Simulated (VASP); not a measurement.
# Density of states of PbO₂

Plattnerite (PbO₂) in the tetragonal space group P4₂/mnm, with a = 4.995 Å and c = 3.417 Å. Computed with PBEsol in VASP (6 × 6 × 8 k-points). The cell was relaxed with PBEsol. Zero is the top of the valence band.

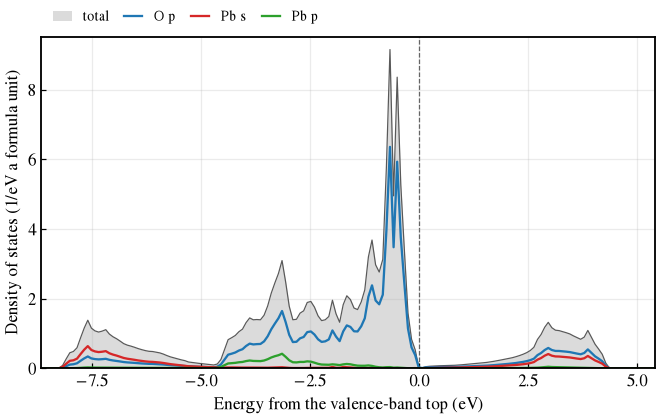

On the mesh of the run the filled and the empty states are 0.05 eV apart. The filled states reach without a break from zero down to about −8.2 eV and hold 12 electrons a formula unit; taken together they are mostly O p (about 55 %). The run's other 14 electrons a formula unit lie deeper. In the first eV above the gap the states are mainly O p (about 50 %). Gaps from PBEsol tend to be too small. So narrow a gap hardly shows in a curve with steps and broadening of this size. Shares are parts of the total, and like the curves by orbital they count only what lies inside spheres round the atoms. No spin–orbit coupling is included, which for Pb changes the states noticeably.

Run time: 25 s on 4 MPI ranks of Intel Xeon 6975P-C (Granite Rapids), shared host (VASP, SCF and DOS, PBEsol, PbO2, 6 atoms, k-mesh 6×6×8, cutoff 520 eV).
